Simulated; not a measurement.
Run report: C$_{2}$H$_{5}$AlS, molecular dynamics

C$_{2}$H$_{5}$AlS, SMILES [CH3][Al]1[CH2][S]1, computed with RKS r2SCAN/6-31G*.

The geometry comes from this level: PBE0-D4/def2-TZVP. Figures and captions count atoms from 1; the log counts them from 0 in places.

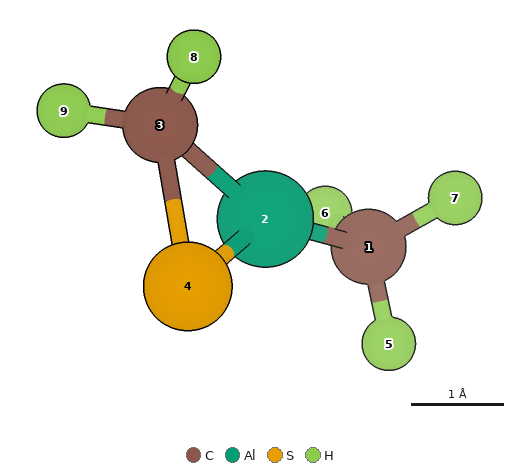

Fig. 1: The starting structure (ball-and-stick view, seen at a tilt; atoms are numbered from 1 in the order of the input). Sticks mark near contacts.

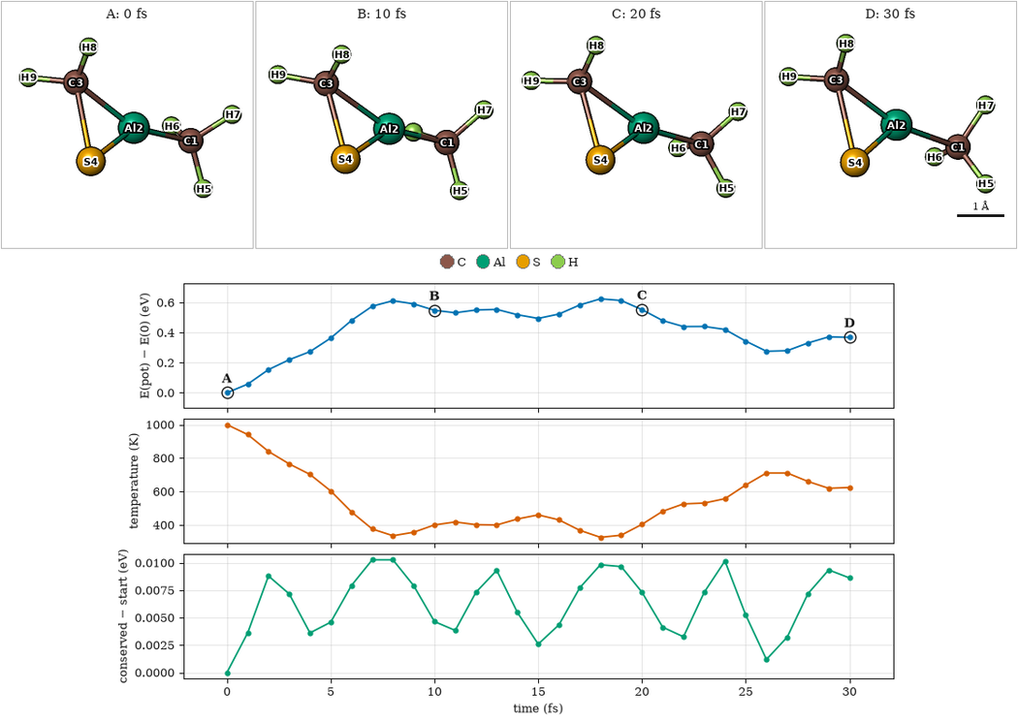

Fig. 2: Frames of the molecular dynamics (ball-and-stick, seen at a tilt) above the curves, on which the letters mark them. The trajectory kept here has 31 frames over 30 fs. The temperature starts at 1000 K, ranges from 326 to 1000 K and averages 524 K over the second half. The potential energy ends 0.368 eV above its first value. The conserved quantity stays within 0.01 eV. After an unweighted best fit of the last frame on the first, the root-mean-square displacement is 0.29 Å.

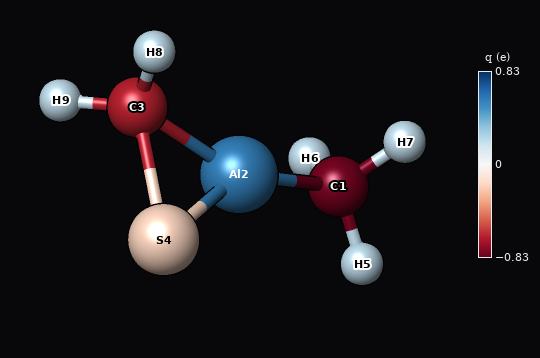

Fig. 3: Mulliken charges, as the colour of each atom (ball-and-stick view, seen at a tilt; atoms are numbered from 1 in the order of the input). By element: C −0.79 to −0.64, Al +0.57, S −0.18 and H +0.21 to +0.22 e.

These pictures come from the run below.

Input file:
```yaml
crystal:
  periodic: [false, false, false]
  atoms:
    - {symbol: C, position_ang: [-0.363028, 1.528533, -0.953707]}
    - {symbol: Al, position_ang: [0.030011, -0.199727, -0.178283]}
    - {symbol: C, position_ang: [0.372998, -1.418441, 1.257389]}
    - {symbol: S, position_ang: [0.435136, -2.261513, -0.457688]}
    - {symbol: H, position_ang: [-0.655255, 1.435966, -2.001323]}
    - {symbol: H, position_ang: [-1.168574, 2.027466, -0.409577]}
    - {symbol: H, position_ang: [0.518183, 2.174157, -0.902467]}
    - {symbol: H, position_ang: [1.336010, -1.486840, 1.758139]}
    - {symbol: H, position_ang: [-0.417083, -1.845900, 1.870518]}
basis:
  gaussian: {orbitals: "6-31G*"}
hamiltonian: {xc: {name: r2SCAN}}
md: {timestep: 1 fs, n_steps: 30, ensemble: nvt_nose_hoover, temperature: 1000, initial_velocities: maxwell_boltzmann, seed: 852}
```

Command:
```bash
dft run in.yaml --threads 2 --pin off --events-out ev --progress --plain --max-ram 4352MiB
```

What the program printed:
```
Functional definition: r2SCAN
  name "r2SCAN"
  cite "Furness, Kaplan, Ning, Perdew & Sun, J. Phys. Chem. Lett. 11, 8208 (2020) doi:10.1021/acs.jpclett.0c02405"
  cite "Furness, Kaplan, Ning, Perdew & Sun, J. Phys. Chem. Lett. 11, 9248 (2020) doi:10.1021/acs.jpclett.0c03077"
  parent r2scan
  parameter k0 = 0.174
  parameter k1 = 0.065
  parameter a1 = 4.9479
  exchange = r2scan_x(k0 = k0, k1 = k1, a1 = a1)
  correlation = r2scan_c
968 factors; their error is unknown
mean field evaluation 1: about -19574.5023 eV, gradient 6.3e1 eV
mean field evaluation 2: about -19564.2303 eV, gradient 8.2e1 eV
mean field evaluation 4: about -19584.2276 eV, gradient 6.1e0 eV
mean field evaluation 8: about -19584.3362 eV, gradient 1.7e-1 eV
mean field evaluation 16: about -19584.2855 eV, gradient 5.4e-5 eV
mean field -19584.28554172 eV, -719.7092189528 hartree, gradient 5.4e-5 eV, S^2 0.000000; 0 other end points of the search recorded, 0 dependent functions left out
the calculation of the forces begins
reference -19584.28555316 eV, -719.7092193729 hartree; 23, 23 occupied and 55, 55 virtual orbitals, 968 factors
md step     0: t =     0.00 fs  T =  1000.0 K  F+E_penalty+E_count = -19584.28554172 eV  E_kin = 0.904820 eV  conserved = -19583.38072173 eV  (28 SCF iters)
these checks for a lower state are left out or cut short: starts, cluster_reference, orbital_swaps, neighbouring_geometries, increment
968 factors; their error is unknown
mean field -19584.22835459 eV, -719.7071173646 hartree, gradient 2.1e-5 eV, S^2 0.000000; 0 other end points of the search recorded, 0 dependent functions left out
the calculation of the forces begins
reference -19584.22836607 eV, -719.7071177862 hartree; 23, 23 occupied and 55, 55 virtual orbitals, 968 factors
md step     1: t =     1.00 fs  T =   940.8 K  F+E_penalty+E_count = -19584.22835459 eV  E_kin = 0.851252 eV  conserved = -19583.37710425 eV  (31 SCF iters)
[... from here on the SCF iterations and repeated set-up lines of each step are left out, up to the last step ...]
md step     2: t =     2.00 fs  T =   839.7 K  F+E_penalty+E_count = -19584.13171962 eV  E_kin = 0.759810 eV  conserved = -19583.37192259 eV  (31 SCF iters)
md step     3: t =     3.00 fs  T =   765.3 K  F+E_penalty+E_count = -19584.06595702 eV  E_kin = 0.692445 eV  conserved = -19583.37355734 eV  (31 SCF iters)
md step     4: t =     4.00 fs  T =   702.3 K  F+E_penalty+E_count = -19584.01244782 eV  E_kin = 0.635442 eV  conserved = -19583.37711224 eV  (31 SCF iters)
md step     5: t =     5.00 fs  T =   603.5 K  F+E_penalty+E_count = -19583.92201506 eV  E_kin = 0.546079 eV  conserved = -19583.37613170 eV  (31 SCF iters)
md step     6: t =     6.00 fs  T =   478.2 K  F+E_penalty+E_count = -19583.80514382 eV  E_kin = 0.432662 eV  conserved = -19583.37279080 eV  (31 SCF iters)
md step     7: t =     7.00 fs  T =   376.1 K  F+E_penalty+E_count = -19583.71031452 eV  E_kin = 0.340300 eV  conserved = -19583.37045179 eV  (30 SCF iters)
md step     8: t =     8.00 fs  T =   335.7 K  F+E_penalty+E_count = -19583.67357371 eV  E_kin = 0.303706 eV  conserved = -19583.37045278 eV  (31 SCF iters)
md step     9: t =     9.00 fs  T =   356.7 K  F+E_penalty+E_count = -19583.69475547 eV  E_kin = 0.322716 eV  conserved = -19583.37281037 eV  (31 SCF iters)
md step    10: t =    10.00 fs  T =   400.5 K  F+E_penalty+E_count = -19583.73739318 eV  E_kin = 0.362336 eV  conserved = -19583.37607553 eV  (30 SCF iters)
md step    11: t =    11.00 fs  T =   418.1 K  F+E_penalty+E_count = -19583.75385667 eV  E_kin = 0.378300 eV  conserved = -19583.37688702 eV  (30 SCF iters)
md step    12: t =    12.00 fs  T =   402.0 K  F+E_penalty+E_count = -19583.73546726 eV  E_kin = 0.363747 eV  conserved = -19583.37340758 eV  (31 SCF iters)
md step    13: t =    13.00 fs  T =   400.0 K  F+E_penalty+E_count = -19583.73125781 eV  E_kin = 0.361922 eV  conserved = -19583.37141474 eV  (31 SCF iters)
md step    14: t =    14.00 fs  T =   435.8 K  F+E_penalty+E_count = -19583.76704117 eV  E_kin = 0.394321 eV  conserved = -19583.37525402 eV  (31 SCF iters)
md step    15: t =    15.00 fs  T =   460.2 K  F+E_penalty+E_count = -19583.79147601 eV  E_kin = 0.416410 eV  conserved = -19583.37813405 eV  (32 SCF iters)
md step    16: t =    16.00 fs  T =   430.5 K  F+E_penalty+E_count = -19583.76225548 eV  E_kin = 0.389523 eV  conserved = -19583.37637525 eV  (32 SCF iters)
md step    17: t =    17.00 fs  T =   368.4 K  F+E_penalty+E_count = -19583.70212225 eV  E_kin = 0.333315 eV  conserved = -19583.37300690 eV  (32 SCF iters)
md step    18: t =    18.00 fs  T =   326.1 K  F+E_penalty+E_count = -19583.66127371 eV  E_kin = 0.295099 eV  conserved = -19583.37090019 eV  (29 SCF iters)
md step    19: t =    19.00 fs  T =   338.9 K  F+E_penalty+E_count = -19583.67248407 eV  E_kin = 0.306686 eV  conserved = -19583.37106841 eV  (31 SCF iters)
md step    20: t =    20.00 fs  T =   403.8 K  F+E_penalty+E_count = -19583.73284560 eV  E_kin = 0.365369 eV  conserved = -19583.37340042 eV  (31 SCF iters)
md step    21: t =    21.00 fs  T =   482.0 K  F+E_penalty+E_count = -19583.80599921 eV  E_kin = 0.436161 eV  conserved = -19583.37659122 eV  (31 SCF iters)
md step    22: t =    22.00 fs  T =   526.0 K  F+E_penalty+E_count = -19583.84566233 eV  E_kin = 0.475942 eV  conserved = -19583.37746584 eV  (31 SCF iters)
md step    23: t =    23.00 fs  T =   531.0 K  F+E_penalty+E_count = -19583.84501134 eV  E_kin = 0.480430 eV  conserved = -19583.37341566 eV  (31 SCF iters)
md step    24: t =    24.00 fs  T =   557.2 K  F+E_penalty+E_count = -19583.86471509 eV  E_kin = 0.504163 eV  conserved = -19583.37055517 eV  (31 SCF iters)
md step    25: t =    25.00 fs  T =   638.8 K  F+E_penalty+E_count = -19583.94212033 eV  E_kin = 0.577983 eV  conserved = -19583.37547540 eV  (31 SCF iters)
md step    26: t =    26.00 fs  T =   710.9 K  F+E_penalty+E_count = -19584.00985642 eV  E_kin = 0.643218 eV  conserved = -19583.37953134 eV  (30 SCF iters)
md step    27: t =    27.00 fs  T =   710.8 K  F+E_penalty+E_count = -19584.00609899 eV  E_kin = 0.643174 eV  conserved = -19583.37749706 eV  (29 SCF iters)
md step    28: t =    28.00 fs  T =   660.3 K  F+E_penalty+E_count = -19583.95471340 eV  E_kin = 0.597408 eV  conserved = -19583.37353723 eV  (31 SCF iters)
md step    29: t =    29.00 fs  T =   619.3 K  F+E_penalty+E_count = -19583.91393251 eV  E_kin = 0.560381 eV  conserved = -19583.37137514 eV  (31 SCF iters)
these checks for a lower state are left out or cut short: starts, cluster_reference, orbital_swaps, neighbouring_geometries, increment
968 factors; their error is unknown
mean field -19583.91732514 eV, -719.6956872430 hartree, gradient 2.2e-5 eV, S^2 0.000000; 0 other end points of the search recorded, 0 dependent functions left out
the calculation of the forces begins
reference -19583.91733663 eV, -719.6956876651 hartree; 23, 23 occupied and 55, 55 virtual orbitals, 968 factors
968 factors; their error is unknown
mean field evaluation 256: about -19583.9701 eV, gradient 2.6e-1 eV
mean field -19583.91732514 eV, -719.6956872430 hartree, gradient 2.2e-5 eV, S^2 0.000000; 1 other end points of the search recorded, 0 dependent functions left out
the calculation of the forces begins
reference -19583.91733663 eV, -719.6956876651 hartree; 23, 23 occupied and 55, 55 virtual orbitals, 968 factors
md step    30: t =    30.00 fs  T =   624.0 K  F+E_penalty+E_count = -19583.91732514 eV  E_kin = 0.564641 eV  conserved = -19583.37210106 eV  (31 SCF iters)
Total energy: -19583.91733663 eV, -719.6956876651 hartree
Atom 0 at    -0.403053     1.570458    -1.092961 Å, force    -0.354042    -1.026396     1.015361 eV/Å
Atom 1 at     0.047306    -0.190081    -0.106466 Å, force    -0.409592     0.740446     0.153043 eV/Å
Atom 2 at     0.464148    -1.522752     1.327291 Å, force    -0.841670     0.704267    -0.516715 eV/Å
Atom 3 at     0.395609    -2.234871    -0.486060 Å, force     0.348488    -0.603988     0.223847 eV/Å
Atom 4 at    -0.038021     1.379045    -2.132022 Å, force    -0.739336     0.437488     0.529375 eV/Å
Atom 5 at    -1.513912     1.891738    -0.952419 Å, force     2.031901    -0.509815    -0.569828 eV/Å
Atom 6 at     0.288974     2.272076    -0.593759 Å, force    -0.426028     0.246560    -0.312943 eV/Å
Atom 7 at     1.398567    -1.637583     1.868622 Å, force     0.440833    -0.058166    -0.351853 eV/Å
Atom 8 at    -0.337270    -1.962612     1.931280 Å, force    -0.050552     0.069604    -0.170286 eV/Å
Dipole moment:    -0.092952     0.646305     0.101745 e Å
```

Trajectory as extended XYZ (Å, eV, eV/Å), 11 of the 31 frames kept, from step=0 to step=30:
```
9
Properties=species:S:1:pos:R:3:forces:R:3 step=0 time_fs=0.0 energy=-19584.28554 temperature=1000.0
C    -0.3630    1.5285   -0.9537    0.0100  -0.0512  -0.0071
Al    0.0300   -0.1997   -0.1783   -0.0503   0.2201  -0.0074
C     0.3730   -1.4184    1.2574   -0.0108   0.1380   0.2587
S     0.4351   -2.2615   -0.4577    0.0609  -0.4087  -0.3547
H    -0.6553    1.4360   -2.0013   -0.0407   0.0338  -0.1370
H    -1.1686    2.0275   -0.4096   -0.0983   0.0822   0.0487
H     0.5182    2.1742   -0.9025    0.0909   0.1037  -0.0090
H     1.3360   -1.4868    1.7581    0.1324  -0.0365   0.0962
H    -0.4171   -1.8459    1.8705   -0.0940  -0.0814   0.1117
9
Properties=species:S:1:pos:R:3:forces:R:3 step=3 time_fs=3.0 energy=-19584.06596 temperature=765.3
C    -0.3583    1.5330   -0.9744    1.7888  -1.0038   0.1581
Al    0.0237   -0.1881   -0.1901    0.3782  -0.3312   0.6214
C     0.3759   -1.4645    1.2545    0.8689   0.3564   0.7575
S     0.4318   -2.2426   -0.4423   -0.1411  -0.8767  -0.9794
H    -0.5959    1.3567   -2.0065   -0.3652   0.3712  -0.6481
H    -1.1498    1.8571   -0.3688   -1.5985   1.0404   0.5433
H     0.5033    2.2000   -0.8442   -0.1567   0.0421  -0.1891
H     1.3797   -1.5986    1.7086   -0.4251   0.3977  -0.1077
H    -0.3406   -1.9272    1.9331   -0.3491   0.0039  -0.1561
9
Properties=species:S:1:pos:R:3:forces:R:3 step=6 time_fs=6.0 energy=-19583.80514 temperature=478.2
C    -0.3438    1.5310   -0.9932   -0.9062  -0.5868   1.1536
Al    0.0185   -0.1775   -0.1999    0.6604  -0.7787   1.1387
C     0.3843   -1.5081    1.2569    0.3953   0.4913   1.0648
S     0.4282   -2.2261   -0.4295   -0.3083  -1.2681  -1.5917
H    -0.5644    1.3104   -2.0547   -0.2026   0.7594   0.4617
H    -1.2354    1.7646   -0.3043    0.8337   0.3693  -1.5187
H     0.4763    2.2308   -0.8016   -0.2358   0.1184  -0.2827
H     1.3937   -1.6778    1.6535   -0.0448   0.5821   0.2008
H    -0.2913   -2.0064    1.9805   -0.1917   0.3132  -0.6264
9
Properties=species:S:1:pos:R:3:forces:R:3 step=9 time_fs=9.0 energy=-19583.69476 temperature=356.7
C    -0.3344    1.5245   -1.0043   -1.2862  -0.4847   0.9398
Al    0.0154   -0.1694   -0.2061    0.8171  -1.0967   1.5007
C     0.3956   -1.5479    1.2666    0.1033   1.0827   0.5418
S     0.4237   -2.2129   -0.4210   -0.3569  -1.5132  -2.0012
H    -0.5508    1.3261   -2.0717   -0.0763   0.6785   0.4680
H    -1.2672    1.7096   -0.3540    0.8917   0.4807  -1.3649
H     0.4302    2.2714   -0.7826   -0.1459   0.1336  -0.2643
H     1.4051   -1.7088    1.6160    0.4427   0.5102   0.5514
H    -0.2613   -2.0618    1.9792   -0.3896   0.2090  -0.3714
9
Properties=species:S:1:pos:R:3:forces:R:3 step=12 time_fs=12.0 energy=-19583.73547 temperature=402.0
C    -0.3326    1.5147   -1.0091    0.9431  -0.1674  -0.0091
Al    0.0150   -0.1647   -0.2075    0.8523  -1.2521   1.7074
C     0.4084   -1.5799    1.2802    0.7692   1.6074   0.0635
S     0.4183   -2.2038   -0.4178   -0.2295  -1.6094  -2.0917
H    -0.5441    1.3974   -2.0573    0.0468   0.1737  -0.6702
H    -1.2412    1.6985   -0.5079   -1.6023   0.9424   0.5916
H     0.3713    2.3218   -0.7858   -0.0444  -0.0680  -0.1393
H     1.4452   -1.6959    1.6225   -0.2613   0.3661   0.4351
H    -0.2643   -2.1001    1.9477   -0.4739   0.0071   0.1127
9
Properties=species:S:1:pos:R:3:forces:R:3 step=15 time_fs=15.0 energy=-19583.79148 temperature=460.2
C    -0.3268    1.5041   -1.0135   -0.9215   0.9102  -0.4789
Al    0.0172   -0.1641   -0.2035    0.6724  -1.1655   1.8094
C     0.4260   -1.6006    1.2946    0.2042   1.6041   0.0762
S     0.4122   -2.1991   -0.4203    0.0368  -1.6012  -1.9031
H    -0.5310    1.4846   -2.0879    0.4376  -0.2633  -0.2162
H    -1.3210    1.7603   -0.6307   -0.1920   0.2869   0.3607
H     0.3095    2.3675   -0.7999    0.1681  -0.1578   0.1242
H     1.4660   -1.6529    1.6663   -0.5921   0.0484   0.2527
H    -0.3024   -2.1335    1.9208    0.1864   0.3381  -0.0250
9
Properties=species:S:1:pos:R:3:forces:R:3 step=18 time_fs=18.0 energy=-19583.66127 temperature=326.1
C    -0.3273    1.5001   -1.0217   -2.9584   2.1168  -1.0591
Al    0.0216   -0.1671   -0.1936    0.4439  -0.8590   1.7689
C     0.4446   -1.6097    1.3093   -1.0027   1.6519  -0.4010
S     0.4063   -2.1986   -0.4279    0.3405  -1.5296  -1.5021
H    -0.4823    1.5495   -2.1349    0.5582  -0.6241   0.6493
H    -1.4193    1.8456   -0.7201    1.7893  -0.7071  -0.0433
H     0.2613    2.3993   -0.8038    0.3030  -0.2811   0.3334
H     1.4432   -1.6051    1.7332    0.0875  -0.2190   0.2190
H    -0.3275   -2.1396    1.8935    0.4386   0.4513   0.0350
9
Properties=species:S:1:pos:R:3:forces:R:3 step=21 time_fs=21.0 energy=-19583.80600 temperature=482.0
C    -0.3472    1.5105   -1.0368   -1.2894   1.6450  -0.5540
Al    0.0274   -0.1728   -0.1781    0.2616  -0.3130   1.5252
C     0.4571   -1.6067    1.3211   -0.6949   1.9902  -0.9554
S     0.4013   -2.2023   -0.4395    0.5692  -1.4327  -1.0057
H    -0.3875    1.5629   -2.1370    0.3562  -0.6670   0.0133
H    -1.3843    1.8775   -0.8091    0.4320  -0.5356   0.2873
H     0.2387    2.4068   -0.7802    0.3575  -0.4093   0.3544
H     1.4234   -1.5750    1.8169    0.1975  -0.3204  -0.1327
H    -0.3215   -2.1108    1.8720   -0.1897   0.0427   0.4675
9
Properties=species:S:1:pos:R:3:forces:R:3 step=24 time_fs=24.0 energy=-19583.86471 temperature=557.2
C    -0.3749    1.5318   -1.0561    2.3513  -0.2534  -0.0594
Al    0.0341   -0.1796   -0.1576    0.0524   0.2298   1.1775
C     0.4645   -1.5897    1.3265   -0.4213   1.7442  -0.5706
S     0.3977   -2.2099   -0.4539    0.6486  -1.2850  -0.5205
H    -0.2616    1.5208   -2.1365    0.0932  -0.3958  -0.3662
H    -1.3312    1.8723   -0.8725   -2.6320   0.5371   0.5641
H     0.2458    2.3805   -0.7271    0.2445  -0.3193   0.1955
H     1.4170   -1.5719    1.8879   -0.1715  -0.3206  -0.6774
H    -0.3267   -2.0747    1.8861   -0.1652   0.0630   0.2570
9
Properties=species:S:1:pos:R:3:forces:R:3 step=27 time_fs=27.0 energy=-19584.00610 temperature=710.8
C    -0.3903    1.5528   -1.0758    0.1445  -0.4158   0.3545
Al    0.0410   -0.1857   -0.1333   -0.1931   0.5571   0.7454
C     0.4682   -1.5602    1.3279   -1.1571   1.0430  -0.2013
S     0.3959   -2.2210   -0.4698    0.5676  -1.0155  -0.0990
H    -0.1299    1.4460   -2.1567   -0.4945   0.1066   0.6160
H    -1.4446    1.8939   -0.8990    0.7723  -0.3666  -0.3903
H     0.2723    2.3280   -0.6576   -0.1200  -0.0342  -0.0690
H     1.4012   -1.5956    1.9049    0.1542  -0.2122  -0.6386
H    -0.3428   -2.0313    1.9197    0.3261   0.3377  -0.3178
9
Properties=species:S:1:pos:R:3:forces:R:3 step=30 time_fs=30.0 energy=-19583.91732 temperature=624.0
C    -0.4031    1.5705   -1.0930   -0.3540  -1.0264   1.0154
Al    0.0473   -0.1901   -0.1065   -0.4096   0.7404   0.1530
C     0.4641   -1.5228    1.3273   -0.8417   0.7043  -0.5167
S     0.3956   -2.2349   -0.4861    0.3485  -0.6040   0.2238
H    -0.0380    1.3790   -2.1320   -0.7393   0.4375   0.5294
H    -1.5139    1.8917   -0.9524    2.0319  -0.5098  -0.5698
H     0.2890    2.2721   -0.5938   -0.4260   0.2466  -0.3129
H     1.3986   -1.6376    1.8686    0.4408  -0.0582  -0.3519
H    -0.3373   -1.9626    1.9313   -0.0506   0.0696  -0.1703
```

Summary:

| quantity | value |
| --- | --- |
| outcome | finished |
| mean temperature over the second half | 524 K |
| trajectory | 30 steps, 30 fs |
| ensemble | nvt_nose_hoover |
| temperature in the input | 1000 K |
| time step | 1 fs |
| potential energy (last step) | −19583.9173 eV |
| SCF solution under orbital rotations (last step) | stable |
| largest force (length of the vector) (last step) | 2.171 eV/Å |
| dipole moment (last step) | 3.17 D |
| hardware | 2 threads of Arm Neoverse V2, 23 GiB of memory available, shared host |
| wall time | 69 s (CPU time 2.2 min) |
| peak memory | 0.13 GiB |

Notes:

So short a trajectory is not equilibrated. The temperature stays far from the 1000 K of the thermostat over the second half: the run isn't equilibrated.
